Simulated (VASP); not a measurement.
# SmSb with r2SCAN + rVV10 + U: from relaxation to properties, part 3 of 11

Aim: relax SmSb, then compute properties on the relaxed cell. The start is a cell from a database of measured crystal structures.

VASP 6.6.1, plane waves and PAW; the level of theory is named at each step.

Still holding for the runs below: The k-mesh is coarse for a metal. DFT+U on an f shell has many metastable occupations, and no search among them was made.

So far. Step 2 (Magnetic order: ferromagnetic): The run ends ferromagnetic with a largest moment of 5.50 μB, and the mesh shows no gap.

## 3. Magnetic order: antiferromagnetic, q = (0, 0, 1/2)

This step: r2SCAN with rVV10, DFT+U (Sm f 7 eV), spin-polarised from an antiferromagnetic start; plane waves and PAW (Sm, Sb) (VASP 6.6.1).

System of this step: SmSb. The structure is cubic, space group Fm-3m (No. 225). The conventional cell has a = 6.268 Å, b = 6.268 Å, c = 6.268 Å, α = 90.00°, β = 90.00°, γ = 90.00°. Nearest to Sm lie 6 Sb at 3.13 Å. Nearest to Sb lie 6 Sm at 3.13 Å. Farther neighbours are not listed.

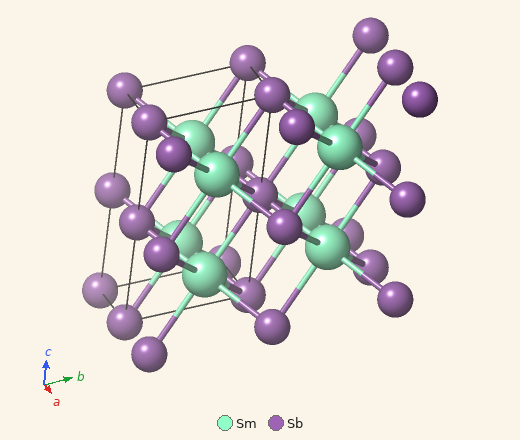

The cell of this step (samarium green, antimony purple). Bonds to atoms that aren't drawn are left out. 2×2×1 cells are drawn. Some periodic images of atoms are drawn too.

Next, a pattern with opposite moments, which needs a doubled cell; q is given in the reciprocal vectors of the primitive cell.

INCAR reads:

```
SYSTEM = SmSb
PREC = Accurate
ENCUT = 450
EDIFF = 1E-06
NELM = 150
ISMEAR = 0
SIGMA = 0.05
LREAL = .FALSE.
ALGO = Normal
METAGGA = R2SCAN
LUSE_VDW = .TRUE.
IVDW_NL = 2
BPARAM = 11.95
CPARAM = 0.0093
LASPH = .TRUE.
NBANDS = 29
ISPIN = 2
MAGMOM = 5 -5 0 0
LDAU = .TRUE.
LDAUTYPE = 2
LDAUL = 3 -1
LDAUU = 7 0
LDAUJ = 0 0
LDAUPRINT = 1
LMAXMIX = 6
AMIX = 0.2
BMIX = 1E-04
AMIX_MAG = 0.8
BMIX_MAG = 1E-04
LORBIT = 11
LWAVE = .FALSE.
LCHARG = .FALSE.
KPAR = 4
ISIF = 2
```

POSCAR reads:

```
SmSb
1.0
    0.0000000000      3.1340000000      3.1340000000
    3.1340000000      0.0000000000      3.1340000000
    6.2680000000      6.2680000000      0.0000000000
Sm Sb
2 2
Direct
    0.5000000000      0.5000000000      0.2500000000
    0.5000000000      0.5000000000      0.7500000000
    0.0000000000      0.0000000000      0.0000000000
    0.0000000000      0.0000000000      0.5000000000
```

KPOINTS reads:

```
Automatic mesh
0
Gamma
6 6 6
0 0 0
```

The projector-augmented-wave data sets are Sm and Sb (PBE family, release 64).

Command:

```console
> mpirun -np 4 vasp_std
```

The program printed:

```text
[banner, memory and clock lines left out]
running    4 mpi-ranks, on    1 nodes
 distrk:  each k-point on    1 cores,    4 groups
 distr:  one band on    1 cores,    1 groups

 POSCAR found type information on POSCAR SmSb
 POSCAR found :  2 types and       4 ions
 [... a notice as in an earlier step ...]

 [... a notice as in an earlier step ...]

 LDA part: xc-table for (None), standard interpolation
 POSCAR, INCAR and KPOINTS ok, starting setup
 FFT: planning ... GRIDC
 FFT: planning ... GRID_SOFT
 FFT: planning ... GRID
 WAVECAR not read
 entering main loop
       N       E                     dE             d eps       ncg     rms          rms(c)
Total rVV10 correction in eV:      1.1382301    52.6643118
Total rVV10 correction in eV:      1.1382301    52.6643118
Total rVV10 correction in eV:      1.1382301    52.6643118
Total rVV10 correction in eV:      1.1382301    52.6643118
DAV:   1     0.297152746235E+03    0.29715E+03   -0.13443E+04  4544   0.437E+03
DAV:   2    -0.266106067605E+02   -0.32376E+03   -0.30510E+03  5733   0.443E+02
DAV:   3    -0.105231738579E+03   -0.78621E+02   -0.77200E+02  6714   0.340E+02
DAV:   4    -0.115377296101E+03   -0.10146E+02   -0.10035E+02  7395   0.917E+01
DAV:   5    -0.117388467216E+03   -0.20112E+01   -0.19919E+01  7400   0.334E+01    0.641E+01
Total rVV10 correction in eV:      1.1192365    52.6643124
Total rVV10 correction in eV:      1.1192365    52.6643124
Total rVV10 correction in eV:      1.1192365    52.6643124
Total rVV10 correction in eV:      1.1192365    52.6643124
DAV:   6    -0.126780457831E+03   -0.93920E+01   -0.86882E+01  5560   0.198E+02    0.689E+01
Total rVV10 correction in eV:      1.1348439    52.6643135
Total rVV10 correction in eV:      1.1348439    52.6643135
Total rVV10 correction in eV:      1.1348439    52.6643135
Total rVV10 correction in eV:      1.1348439    52.6643135
DAV:   7    -0.122979062890E+03    0.38014E+01   -0.91456E+00  6523   0.629E+01    0.442E+01
Total rVV10 correction in eV:      1.1549330    52.6643135
Total rVV10 correction in eV:      1.1549330    52.6643135
Total rVV10 correction in eV:      1.1549330    52.6643135
Total rVV10 correction in eV:      1.1549330    52.6643135
DAV:   8    -0.119059756353E+03    0.39193E+01   -0.21526E+01  6097   0.904E+01    0.286E+01
Total rVV10 correction in eV:      1.1652589    52.6643121
Total rVV10 correction in eV:      1.1652589    52.6643121
Total rVV10 correction in eV:      1.1652589    52.6643121
Total rVV10 correction in eV:      1.1652589    52.6643121
DAV:   9    -0.123516105659E+03   -0.44563E+01   -0.44761E+00  7408   0.640E+01    0.177E+01
Total rVV10 correction in eV:      1.1766009    52.6643121
Total rVV10 correction in eV:      1.1766009    52.6643121
Total rVV10 correction in eV:      1.1766009    52.6643121
Total rVV10 correction in eV:      1.1766009    52.6643121
DAV:  10    -0.124553276730E+03   -0.10372E+01   -0.16449E+00  7400   0.370E+01    0.133E+01
Total rVV10 correction in eV:      1.1804398    52.6643122
Total rVV10 correction in eV:      1.1804398    52.6643122
Total rVV10 correction in eV:      1.1804398    52.6643122
Total rVV10 correction in eV:      1.1804398    52.6643122
DAV:  11    -0.124974942163E+03   -0.42167E+00   -0.61237E-01  7392   0.181E+01    0.110E+01
Total rVV10 correction in eV:      1.1813512    52.6643123
Total rVV10 correction in eV:      1.1813512    52.6643123
Total rVV10 correction in eV:      1.1813512    52.6643123
Total rVV10 correction in eV:      1.1813512    52.6643123
DAV:  12    -0.125085940259E+03   -0.11100E+00   -0.17513E-01  7387   0.502E+00    0.114E+01
Total rVV10 correction in eV:      1.1813197    52.6643123
Total rVV10 correction in eV:      1.1813197    52.6643123
Total rVV10 correction in eV:      1.1813197    52.6643123
Total rVV10 correction in eV:      1.1813197    52.6643123
DAV:  13    -0.125086030800E+03   -0.90541E-04   -0.37923E-02  6527   0.952E-01    0.116E+01
Total rVV10 correction in eV:      1.1840340    52.6643123
Total rVV10 correction in eV:      1.1840340    52.6643123
Total rVV10 correction in eV:      1.1840340    52.6643123
Total rVV10 correction in eV:      1.1840340    52.6643123
DAV:  14    -0.125086827493E+03   -0.79669E-03   -0.17698E-02  6928   0.505E+00    0.123E+01
Total rVV10 correction in eV:      1.1836127    52.6643123
Total rVV10 correction in eV:      1.1836127    52.6643123
Total rVV10 correction in eV:      1.1836127    52.6643123
Total rVV10 correction in eV:      1.1836127    52.6643123
DAV:  15    -0.125087794030E+03   -0.96654E-03   -0.10967E-02  7322   0.809E-01    0.120E+01
Total rVV10 correction in eV:      1.1828180    52.6643123
Total rVV10 correction in eV:      1.1828180    52.6643123
Total rVV10 correction in eV:      1.1828180    52.6643123
Total rVV10 correction in eV:      1.1828180    52.6643123
DAV:  16    -0.125219925119E+03   -0.13213E+00   -0.37113E-02  7113   0.794E+00    0.167E+01
Total rVV10 correction in eV:      1.1819050    52.6643123
Total rVV10 correction in eV:      1.1819050    52.6643123
Total rVV10 correction in eV:      1.1819050    52.6643123
Total rVV10 correction in eV:      1.1819050    52.6643123
DAV:  17    -0.125227265162E+03   -0.73400E-02   -0.11368E-02  7240   0.177E+00    0.185E+01
Total rVV10 correction in eV:      1.1793305    52.6643123
Total rVV10 correction in eV:      1.1793305    52.6643123
Total rVV10 correction in eV:      1.1793305    52.6643123
Total rVV10 correction in eV:      1.1793305    52.6643123
DAV:  18    -0.125301642438E+03   -0.74377E-01   -0.46983E-02  5611   0.730E+00    0.221E+01
Total rVV10 correction in eV:      1.1774563    52.6643123
Total rVV10 correction in eV:      1.1774563    52.6643123
Total rVV10 correction in eV:      1.1774563    52.6643123
Total rVV10 correction in eV:      1.1774563    52.6643123
DAV:  19    -0.125357513671E+03   -0.55871E-01   -0.15274E-01  7179   0.756E+00    0.326E+01
Total rVV10 correction in eV:      1.1845384    52.6643123
Total rVV10 correction in eV:      1.1845384    52.6643123
Total rVV10 correction in eV:      1.1845384    52.6643123
Total rVV10 correction in eV:      1.1845384    52.6643123
DAV:  20    -0.125147706237E+03    0.20981E+00   -0.44265E-01  5724   0.255E+01    0.247E+01
Total rVV10 correction in eV:      1.1853076    52.6643122
Total rVV10 correction in eV:      1.1853076    52.6643122
Total rVV10 correction in eV:      1.1853076    52.6643122
Total rVV10 correction in eV:      1.1853076    52.6643122
DAV:  21    -0.125230809835E+03   -0.83104E-01   -0.20114E-01  7424   0.121E+01    0.162E+01
Total rVV10 correction in eV:      1.1868295    52.6643122
Total rVV10 correction in eV:      1.1868295    52.6643122
Total rVV10 correction in eV:      1.1868295    52.6643122
[...]
DAV:  60    -0.125256691746E+03    0.32427E-05   -0.39880E-03  5767   0.183E+00    0.824E-01
Total rVV10 correction in eV:      1.1923898    52.6643122
Total rVV10 correction in eV:      1.1923898    52.6643122
Total rVV10 correction in eV:      1.1923898    52.6643122
Total rVV10 correction in eV:      1.1923898    52.6643122
DAV:  61    -0.125256844434E+03   -0.15269E-03   -0.24651E-03  7320   0.938E-01    0.788E-01
Total rVV10 correction in eV:      1.1922498    52.6643122
Total rVV10 correction in eV:      1.1922498    52.6643122
Total rVV10 correction in eV:      1.1922498    52.6643122
Total rVV10 correction in eV:      1.1922498    52.6643122
DAV:  62    -0.125256931390E+03   -0.86955E-04   -0.24782E-03  5866   0.137E+00    0.674E-01
Total rVV10 correction in eV:      1.1923097    52.6643122
Total rVV10 correction in eV:      1.1923097    52.6643122
Total rVV10 correction in eV:      1.1923097    52.6643122
Total rVV10 correction in eV:      1.1923097    52.6643122
DAV:  63    -0.125256889583E+03    0.41806E-04   -0.12709E-03  7008   0.828E-01    0.661E-01
Total rVV10 correction in eV:      1.1922808    52.6643122
Total rVV10 correction in eV:      1.1922808    52.6643122
Total rVV10 correction in eV:      1.1922808    52.6643122
Total rVV10 correction in eV:      1.1922808    52.6643122
DAV:  64    -0.125256959044E+03   -0.69461E-04   -0.55852E-04  7246   0.420E-01    0.631E-01
Total rVV10 correction in eV:      1.1922931    52.6643122
Total rVV10 correction in eV:      1.1922931    52.6643122
Total rVV10 correction in eV:      1.1922931    52.6643122
Total rVV10 correction in eV:      1.1922931    52.6643122
DAV:  65    -0.125256968206E+03   -0.91612E-05   -0.14211E-04  5715   0.924E-02    0.646E-01
Total rVV10 correction in eV:      1.1923287    52.6643122
Total rVV10 correction in eV:      1.1923287    52.6643122
Total rVV10 correction in eV:      1.1923287    52.6643122
Total rVV10 correction in eV:      1.1923287    52.6643122
DAV:  66    -0.125256973914E+03   -0.57080E-05   -0.45665E-04  5682   0.664E-01    0.686E-01
Total rVV10 correction in eV:      1.1922993    52.6643122
Total rVV10 correction in eV:      1.1922993    52.6643122
Total rVV10 correction in eV:      1.1922993    52.6643122
Total rVV10 correction in eV:      1.1922993    52.6643122
DAV:  67    -0.125256978551E+03   -0.46378E-05   -0.33575E-04  5396   0.621E-01    0.647E-01
Total rVV10 correction in eV:      1.1922120    52.6643122
Total rVV10 correction in eV:      1.1922120    52.6643122
Total rVV10 correction in eV:      1.1922120    52.6643122
Total rVV10 correction in eV:      1.1922120    52.6643122
DAV:  68    -0.125256994900E+03   -0.16349E-04   -0.37014E-04  5993   0.598E-01    0.549E-01
Total rVV10 correction in eV:      1.1919920    52.6643122
Total rVV10 correction in eV:      1.1919920    52.6643122
Total rVV10 correction in eV:      1.1919920    52.6643122
Total rVV10 correction in eV:      1.1919920    52.6643122
DAV:  69    -0.125256902572E+03    0.92328E-04   -0.43966E-03  5465   0.217E+00    0.299E-01
Total rVV10 correction in eV:      1.1920030    52.6643122
Total rVV10 correction in eV:      1.1920030    52.6643122
Total rVV10 correction in eV:      1.1920030    52.6643122
Total rVV10 correction in eV:      1.1920030    52.6643122
DAV:  70    -0.125256978304E+03   -0.75733E-04   -0.32673E-04  7360   0.245E-01    0.316E-01
Total rVV10 correction in eV:      1.1920362    52.6643122
Total rVV10 correction in eV:      1.1920362    52.6643122
Total rVV10 correction in eV:      1.1920362    52.6643122
Total rVV10 correction in eV:      1.1920362    52.6643122
DAV:  71    -0.125257009256E+03   -0.30952E-04   -0.37501E-04  5755   0.571E-01    0.332E-01
Total rVV10 correction in eV:      1.1921778    52.6643122
Total rVV10 correction in eV:      1.1921778    52.6643122
Total rVV10 correction in eV:      1.1921778    52.6643122
Total rVV10 correction in eV:      1.1921778    52.6643122
DAV:  72    -0.125256951579E+03    0.57677E-04   -0.83748E-04  4863   0.100E+00    0.479E-01
Total rVV10 correction in eV:      1.1921466    52.6643122
Total rVV10 correction in eV:      1.1921466    52.6643122
Total rVV10 correction in eV:      1.1921466    52.6643122
Total rVV10 correction in eV:      1.1921466    52.6643122
DAV:  73    -0.125256984596E+03   -0.33017E-04   -0.17708E-04  6566   0.119E-01    0.432E-01
Total rVV10 correction in eV:      1.1921463    52.6643122
Total rVV10 correction in eV:      1.1921463    52.6643122
Total rVV10 correction in eV:      1.1921463    52.6643122
Total rVV10 correction in eV:      1.1921463    52.6643122
DAV:  74    -0.125256990123E+03   -0.55274E-05   -0.18081E-05  4559   0.179E-02    0.434E-01
Total rVV10 correction in eV:      1.1921533    52.6643122
Total rVV10 correction in eV:      1.1921533    52.6643122
Total rVV10 correction in eV:      1.1921533    52.6643122
Total rVV10 correction in eV:      1.1921533    52.6643122
DAV:  75    -0.125256996291E+03   -0.61679E-05   -0.14687E-04  5368   0.399E-01    0.447E-01
Total rVV10 correction in eV:      1.1917565    52.6643122
Total rVV10 correction in eV:      1.1917565    52.6643122
Total rVV10 correction in eV:      1.1917565    52.6643122
Total rVV10 correction in eV:      1.1917565    52.6643122
DAV:  76    -0.125256942007E+03    0.54284E-04   -0.26715E-03  5235   0.179E+00    0.123E-01
Total rVV10 correction in eV:      1.1917631    52.6643122
Total rVV10 correction in eV:      1.1917631    52.6643122
Total rVV10 correction in eV:      1.1917631    52.6643122
Total rVV10 correction in eV:      1.1917631    52.6643122
DAV:  77    -0.125256984269E+03   -0.42262E-04   -0.41228E-04  5702   0.677E-01    0.115E-01
Total rVV10 correction in eV:      1.1917572    52.6643122
Total rVV10 correction in eV:      1.1917572    52.6643122
Total rVV10 correction in eV:      1.1917572    52.6643122
Total rVV10 correction in eV:      1.1917572    52.6643122
DAV:  78    -0.125257008440E+03   -0.24171E-04   -0.36839E-04  5710   0.568E-01    0.123E-01
Total rVV10 correction in eV:      1.1917564    52.6643122
Total rVV10 correction in eV:      1.1917564    52.6643122
Total rVV10 correction in eV:      1.1917564    52.6643122
Total rVV10 correction in eV:      1.1917564    52.6643122
DAV:  79    -0.125257018202E+03   -0.97618E-05   -0.75155E-05  6232   0.240E-01    0.110E-01
Total rVV10 correction in eV:      1.1917441    52.6643122
Total rVV10 correction in eV:      1.1917441    52.6643122
Total rVV10 correction in eV:      1.1917441    52.6643122
Total rVV10 correction in eV:      1.1917441    52.6643122
DAV:  80    -0.125257021633E+03   -0.34310E-05   -0.15720E-05  4668   0.492E-02    0.920E-02
Total rVV10 correction in eV:      1.1917518    52.6643122
Total rVV10 correction in eV:      1.1917518    52.6643122
Total rVV10 correction in eV:      1.1917518    52.6643122
Total rVV10 correction in eV:      1.1917518    52.6643122
DAV:  81    -0.125257016450E+03    0.51829E-05   -0.12809E-05  4004   0.111E-01    0.856E-02
Total rVV10 correction in eV:      1.1917550    52.6643122
Total rVV10 correction in eV:      1.1917550    52.6643122
Total rVV10 correction in eV:      1.1917550    52.6643122
Total rVV10 correction in eV:      1.1917550    52.6643122
DAV:  82    -0.125257014589E+03    0.18612E-05   -0.51597E-06  3621   0.773E-02    0.815E-02
Total rVV10 correction in eV:      1.1917557    52.6643122
Total rVV10 correction in eV:      1.1917557    52.6643122
Total rVV10 correction in eV:      1.1917557    52.6643122
Total rVV10 correction in eV:      1.1917557    52.6643122
DAV:  83    -0.125257014122E+03    0.46639E-06   -0.38862E-06  4004   0.480E-02
Total rVV10 correction in eV:      1.1919222    52.6643122
Total rVV10 correction in eV:      1.1919222    52.6643122
Total rVV10 correction in eV:      1.1919222    52.6643122
Total rVV10 correction in eV:      1.1919222    52.6643122
Total rVV10 correction in eV:      1.1917635    52.6643122
Total rVV10 correction in eV:      1.1917635    52.6643122
Total rVV10 correction in eV:      1.1917635    52.6643122
Total rVV10 correction in eV:      1.1917635    52.6643122
   1 F= -.12525701E+03 E0= -.12525532E+03  d E =-.338868E-02  mag=     0.0000
```

It took 20 min on 4 MPI ranks of Intel Xeon Platinum 8488C (Sapphire Rapids), shared host; peak memory 2.7 GiB; 81 min of CPU time.

(Continued in part 4 of 11.)

[Lines on the potential files, build, host, timing and source positions are cut from VASP's logs without a mark.]

[Logs are printed without paths, hosts, clocks, repeated set-up lines and the standing remarks that a program may print on its own settings, such as how far it seeks lower states.]

[Hosts, paths, dates, database ids (printed as entryN), source tags and the programs' standing remarks are cut or masked in the printed files.]

[A measured line is paired with the nearest computed mode of its activity, which favours agreement.]

[In band tables of VASP the shares of atoms and orbitals are scaled to a sum of 1 inside the atoms' spheres.]
